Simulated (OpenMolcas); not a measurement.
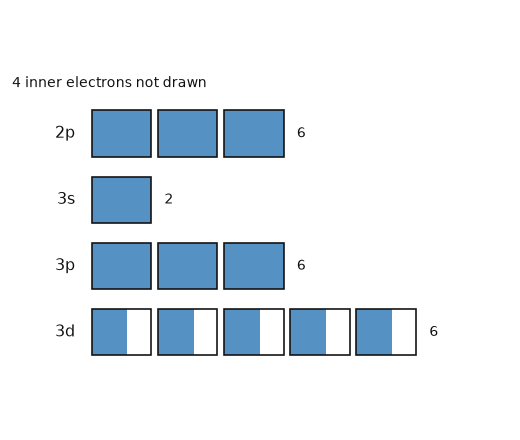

**Figure 1.** The outer shells of the leading configuration of the lowest level: a box for each of the 2l + 1 orbitals, shaded by the share of the shell that is filled, with the electron count at the right.

## Multiconfigurational calculation for Co³⁺

- system: Co³⁺, among 3 point charges of −0.98 e at 1.72 Å, trigonal planar (D3h), whose field is part of the energies.
- method: state-averaged SS-CASPT2, IPEA shift 0.25, imaginary shift 0.1 hartree, closed shells 3s 3p correlated, active space 6 electrons in the shell 3d, basis ANO-RCC-VTZP, DKH2 scalar Hamiltonian, spin-orbit coupling by RASSI with atomic mean-field integrals (OpenMolcas)

Log (extracts):
```
--- CASPT2 ---
Orbital specifications:
      -----------------------

      Symmetry species                           1
                                                 a
      Frozen orbitals                            5
      Inactive orbitals                          4
      Active orbitals                            5
      Secondary orbitals                        45
      Deleted orbitals                           0
      Number of basis functions                 59
Type of calculation                        SS-CASPT2
      Fock operator                              state-specific
      IPEA shift                                 0.25
      Real shift                                 0.00
      Imaginary shift                            0.10
      The input orbitals will be transformed to quasi-canonical
Reference energy:       -1392.5781390381
      E2 (Non-variational):      -0.4074786027
      Shift correction:          -0.0000825293
      E2 (Variational):          -0.4075611320
      Total energy:           -1392.9857001701
      Residual norm:              0.0000002505
      Reference weight:           0.95316
      Contributions to the CASPT2 correlation energy
      Active & Virtual Only:         -0.1187124116
      One Inactive Excited:          -0.1984438778
      Two Inactive Excited:          -0.0903223133
Reference energy:       -1392.5742369236
      E2 (Non-variational):      -0.4072042435
      Shift correction:          -0.0000824891
      E2 (Variational):          -0.4072867325
      Total energy:           -1392.9815236562
      Residual norm:              0.0000004401
      Reference weight:           0.95323
      Contributions to the CASPT2 correlation energy
      Active & Virtual Only:         -0.1185079605
      One Inactive Excited:          -0.1983554355
      Two Inactive Excited:          -0.0903408475
::    CASPT2 Root  1     Total energy:  -1392.98570017
::    CASPT2 Root  2     Total energy:  -1392.98152366
::    CASPT2 Root  3     Total energy:  -1392.98152361
::    CASPT2 Root  4     Total energy:  -1392.95586050
::    CASPT2 Root  5     Total energy:  -1392.95588454
--- CASPT2 ---
Orbital specifications:
      -----------------------

      Symmetry species                           1
                                                 a
      Frozen orbitals                            5
      Inactive orbitals                          4
      Active orbitals                            5
      Secondary orbitals                        45
      Deleted orbitals                           0
      Number of basis functions                 59
Type of calculation                        SS-CASPT2
      Fock operator                              state-specific
      IPEA shift                                 0.25
      Real shift                                 0.00
      Imaginary shift                            0.10
      The input orbitals will be transformed to quasi-canonical
Reference energy:       -1392.4570779326
      E2 (Non-variational):      -0.4162351446
      Shift correction:          -0.0000843564
      E2 (Variational):          -0.4163195010
      Total energy:           -1392.8733974336
      Residual norm:              0.0000001248
      Reference weight:           0.95190
      Contributions to the CASPT2 correlation energy
      Active & Virtual Only:         -0.1206142100
      One Inactive Excited:          -0.2107224136
      Two Inactive Excited:          -0.0848985210
Reference energy:       -1392.4570779326
      E2 (Non-variational):      -0.4162348192
      Shift correction:          -0.0000843573
      E2 (Variational):          -0.4163191766
      Total energy:           -1392.8733971092
      Residual norm:              0.0000001248
      Reference weight:           0.95190
      Contributions to the CASPT2 correlation energy
      Active & Virtual Only:         -0.1206140304
      One Inactive Excited:          -0.2107223888
      Two Inactive Excited:          -0.0848984001
::    CASPT2 Root  1     Total energy:  -1392.87339743
::    CASPT2 Root  2     Total energy:  -1392.87339711
::    CASPT2 Root  3     Total energy:  -1392.87029910
::    CASPT2 Root  4     Total energy:  -1392.87030928
::    CASPT2 Root  5     Total energy:  -1392.87152044
::    CASPT2 Root  6     Total energy:  -1392.87151467
::    CASPT2 Root  7     Total energy:  -1392.86958307
::    CASPT2 Root  8     Total energy:  -1392.86951643
::    CASPT2 Root  9     Total energy:  -1392.86605372
::    CASPT2 Root 10     Total energy:  -1392.86605367
::    CASPT2 Root 11     Total energy:  -1392.86515079
::    CASPT2 Root 12     Total energy:  -1392.86825343
::    CASPT2 Root 13     Total energy:  -1392.86825362
::    CASPT2 Root 14     Total energy:  -1392.86810457
::    CASPT2 Root 15     Total energy:  -1392.86273143
::    CASPT2 Root 16     Total energy:  -1392.86269394
::    CASPT2 Root 17     Total energy:  -1392.85694763
::    CASPT2 Root 18     Total energy:  -1392.85694796
::    CASPT2 Root 19     Total energy:  -1392.85741209
::    CASPT2 Root 20     Total energy:  -1392.85742538
::    CASPT2 Root 21     Total energy:  -1392.85442675
::    CASPT2 Root 22     Total energy:  -1392.84448143
::    CASPT2 Root 23     Total energy:  -1392.83709120
::    CASPT2 Root 24     Total energy:  -1392.83709107
::    CASPT2 Root 25     Total energy:  -1392.83645305
::    CASPT2 Root 26     Total energy:  -1392.83636087
::    CASPT2 Root 27     Total energy:  -1392.83466066
::    CASPT2 Root 28     Total energy:  -1392.83467823
::    CASPT2 Root 29     Total energy:  -1392.83258870
::    CASPT2 Root 30     Total energy:  -1392.83259842
--- CASPT2 ---
Orbital specifications:
      -----------------------

      Symmetry species                           1
                                                 a
      Frozen orbitals                            5
      Inactive orbitals                          4
      Active orbitals                            5
      Secondary orbitals                        45
      Deleted orbitals                           0
      Number of basis functions                 59
Type of calculation                        SS-CASPT2
      Fock operator                              state-specific
      IPEA shift                                 0.25
      Real shift                                 0.00
      Imaginary shift                            0.10
      The input orbitals will be transformed to quasi-canonical
Reference energy:       -1392.4040265615
      E2 (Non-variational):      -0.4192433918
      Shift correction:          -0.0000855428
      E2 (Variational):          -0.4193289346
      Total energy:           -1392.8233554961
      Residual norm:              0.0000007859
      Reference weight:           0.95150
      Contributions to the CASPT2 correlation energy
      Active & Virtual Only:         -0.1215939089
      One Inactive Excited:          -0.2158321034
      Two Inactive Excited:          -0.0818173795
Reference energy:       -1392.4040265467
      E2 (Non-variational):      -0.4194106887
      Shift correction:          -0.0000856543
      E2 (Variational):          -0.4194963430
      Total energy:           -1392.8235228897
      Residual norm:              0.0000007896
      Reference weight:           0.95146
      Contributions to the CASPT2 correlation energy
      Active & Virtual Only:         -0.1216106805
      One Inactive Excited:          -0.2159826275
      Two Inactive Excited:          -0.0818173808
::    CASPT2 Root  1     Total energy:  -1392.82335550
::    CASPT2 Root  2     Total energy:  -1392.82352289
::    CASPT2 Root  3     Total energy:  -1392.82000844
::    CASPT2 Root  4     Total energy:  -1392.82000938
::    CASPT2 Root  5     Total energy:  -1392.81215483
::    CASPT2 Root  6     Total energy:  -1392.81214175
::    CASPT2 Root  7     Total energy:  -1392.81797795
::    CASPT2 Root  8     Total energy:  -1392.81175190
::    CASPT2 Root  9     Total energy:  -1392.81176486
::    CASPT2 Root 10     Total energy:  -1392.81603147
::    CASPT2 Root 11     Total energy:  -1392.81603093
::    CASPT2 Root 12     Total energy:  -1392.81277279
::    CASPT2 Root 13     Total energy:  -1392.81278328
::    CASPT2 Root 14     Total energy:  -1392.80280487
::    CASPT2 Root 15     Total energy:  -1392.80280565
::    CASPT2 Root 16     Total energy:  -1392.80181021
::    CASPT2 Root 17     Total energy:  -1392.80392055
::    CASPT2 Root 18     Total energy:  -1392.80375968
::    CASPT2 Root 19     Total energy:  -1392.80085099
::    CASPT2 Root 20     Total energy:  -1392.80083974
::    CASPT2 Root 21     Total energy:  -1392.80150418
::    CASPT2 Root 22     Total energy:  -1392.80151044
::    CASPT2 Root 23     Total energy:  -1392.79369546
::    CASPT2 Root 24     Total energy:  -1392.79050220
::    CASPT2 Root 25     Total energy:  -1392.79050315
::    CASPT2 Root 26     Total energy:  -1392.77718400
::    CASPT2 Root 27     Total energy:  -1392.77718410
::    CASPT2 Root 28     Total energy:  -1392.75876894
::    CASPT2 Root 29     Total energy:  -1392.76115508
::    CASPT2 Root 30     Total energy:  -1392.76114301
```

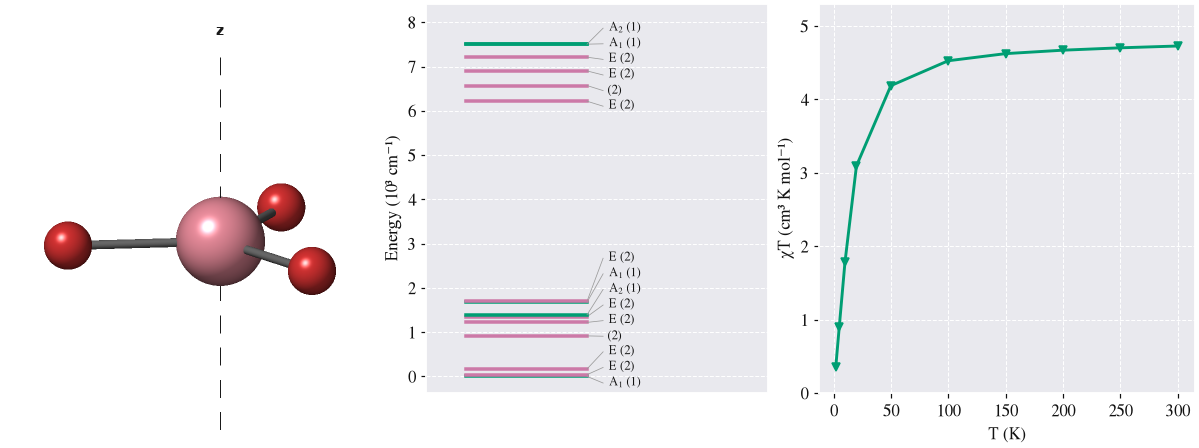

**Figure 2.** Co³⁺ (3d⁶) among 3 point charges of −0.98 e at 1.72 Å, arranged as: trigonal planar (D3h), with its levels and susceptibility. Labels give the representation in O, Td, D4 or D3 as the site allows (double group for half-integer spin) where it could be assigned and, in brackets, the degeneracy; spin-free states, where drawn, share the zero of the spin-orbit levels. Powder susceptibility by Van Vleck's formula. The ground level is A₁, non-degenerate, 100 % from states of spin multiplicity 5. The next level lies at 39 cm⁻¹ (E). χT is 0.360 cm³ K mol⁻¹ at 2 K and 4.73 at 300 K, an effective moment of 6.15 μB.

Input:
```
&GATEWAY
Coord
1

Co 0.0 0.0 0.0
Basis=ANO-RCC-VTZP
Group=NoSym
NoMove
AngMom=0.0 0.0 0.0
AMFI
XField
3 Angstrom 0
1.720000 0.000000 0.000000 -0.980000
-0.860000 1.489564 0.000000 -0.980000
-0.860000 -1.489564 0.000000 -0.980000
&SEWARD
&RASSCF
FileOrb=start.orb
Symmetry=1
Spin=5
nActEl=6 0 0
Inactive=9
Ras2=5
CIRoot=5 5 1
SDav=5
CIMx=300
Iter=120 100
PrWF=0.3
OrbListing=Nothing
MaxOrb=0
>>> COPY $Project.JobIph JOB001
&RASSCF
FileOrb=start.orb
Symmetry=1
Spin=3
nActEl=6 0 0
Inactive=9
Ras2=5
CIRoot=45 45 1
SDav=45
CIMx=300
Iter=120 100
PrWF=0.3
OrbListing=Nothing
MaxOrb=0
>>> COPY $Project.JobIph JOB002
&RASSCF
FileOrb=start.orb
Symmetry=1
Spin=1
nActEl=6 0 0
Inactive=9
Ras2=5
CIRoot=50 50 1
SDav=50
CIMx=300
Iter=120 100
PrWF=0.3
OrbListing=Nothing
MaxOrb=0
>>> COPY $Project.JobIph JOB003
&RASSI
NrOfJobIphs=3 5 45 50
1 2 3 4 5
1 2 3 4 5 6 7 8 9 10 11 12 13 14 15 16 17 18 19 20 21 22 23 24 25 26 27
28 29 30 31 32 33 34 35 36 37 38 39 40 41 42 43 44 45
1 2 3 4 5 6 7 8 9 10 11 12 13 14 15 16 17 18 19 20 21 22 23 24 25 26 27
28 29 30 31 32 33 34 35 36 37 38 39 40 41 42 43 44 45 46 47 48 49 50
IphNames
JOB001
JOB002
JOB003
EJob
SpinOrbit
DIPRint=1.0
SOCoupling=1000.0
Subsets=2
Property=9
'ANGMOM' 1 'ANGMOM' 2 'ANGMOM' 3 'MLTPL  1' 1 'MLTPL  1' 2 'MLTPL  1' 3
'AMFI' 1 'AMFI' 2 'AMFI' 3
SOProperty=3
'ANGMOM' 1 'ANGMOM' 2 'ANGMOM' 3
>>> COPY JOB001 $Project.JobIph
&CASPT2
Multistate=5 1 2 3 4 5
NoMult
Frozen=5
IPEA=0.25
Imaginary=0.1
MaxIter=60
WThr=0.0 0.3 0.05
PrWF=0.5
NoMix
>>> COPY JOB002 $Project.JobIph
&CASPT2
Multistate=45 1 2 3 4 5 6 7 8 9 10 11 12 13 14 15 16 17 18 19 20 21 22
23 24 25 26 27 28 29 30 31 32 33 34 35 36 37 38 39 40 41 42 43 44 45
NoMult
Frozen=5
IPEA=0.25
Imaginary=0.1
MaxIter=60
WThr=0.0 0.3 0.05
PrWF=0.5
NoMix
>>> COPY JOB003 $Project.JobIph
&CASPT2
Multistate=50 1 2 3 4 5 6 7 8 9 10 11 12 13 14 15 16 17 18 19 20 21 22
23 24 25 26 27 28 29 30 31 32 33 34 35 36 37 38 39 40 41 42 43 44 45 46
47 48 49 50
NoMult
Frozen=5
IPEA=0.25
Imaginary=0.1
MaxIter=60
WThr=0.0 0.3 0.05
PrWF=0.5
NoMix
```

The file start.orb holds starting orbitals from an earlier step. A driver script formed the levels outside the program, from RASSI's spin-orbit matrix and the CASPT2 energies (for multi-state variants, the effective Hamiltonian), averaged over the components of each term or state. The log and the time are those of the CASPT2 step.

Command:
```bash
OMP_NUM_THREADS=1 MOLCAS_MEM=1689 MOLCAS_PROJECT=a pymolcas a.inp > a.log  # once for each step of the input, in one work folder
```

Key numbers:

- outcome: converged
- energy of the lowest spin-free term: −1392.98570 hartree
- energy of the lowest spin-orbit level: −1392.98740 hartree
- CASPT2 correlation energy: −0.4076 hartree
- largest spread among components of a term: 46.4 cm⁻¹
- lowest reference weight: 0.942
- hardware: 1 thread of Intel Xeon @ 2.50GHz (Skylake/Cascade Lake), 64 GiB of memory available, shared host
- wall time: 64 s
- peak memory: 0.38 GiB

Remarks:

Caveats: point charges lack covalency, field too small at true ligand charges; small active space favours high spin, ground spin may be wrong.
